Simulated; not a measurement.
# Br vacancy in RbCu₂Br₃: how the atoms around it move

A Br vacancy in RbCu₂Br₃, a crystal with space group Cmcm: neutral, in a supercell of 47 atoms whose total spin moment was set to 1 μB. The atoms were relaxed with LDA.

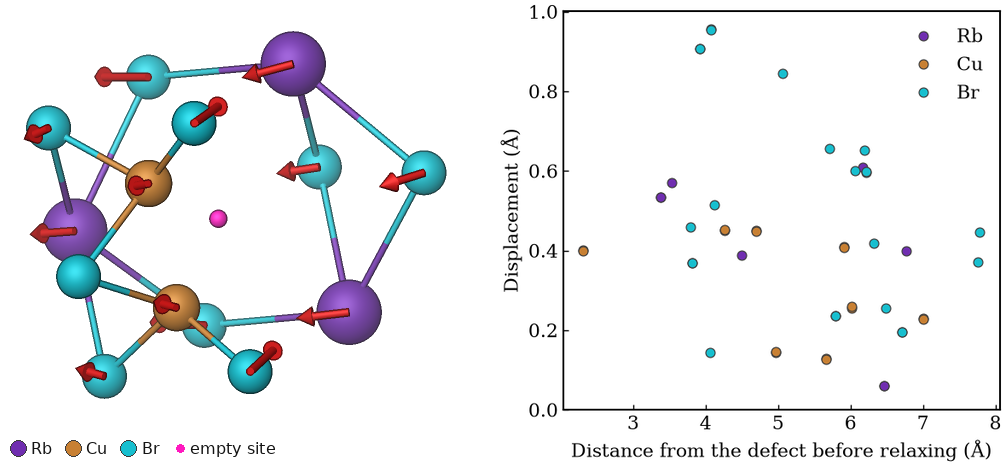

Left: the surroundings of the defect before relaxing, with arrows 2 times as long as the displacements. Right: how far each atom moves.

The nearest neighbours of the empty site are two Cu. Their distance from it shrinks from 2.31 to 2.20 Å on average. Most of their motion is sideways. The largest displacement is 0.96 Å; beyond 5.1 Å, half the shortest distance between a defect and its periodic image, no atom moves by more than 0.85 Å.

The run (relaxation of atoms, LDA, spin-polarised, Rb8Cu16Br23, 47 atoms, k-mesh 1×1×1, cutoff 420 eV) took 3.9 min on 4 threads of Arm Neoverse V1, shared host.
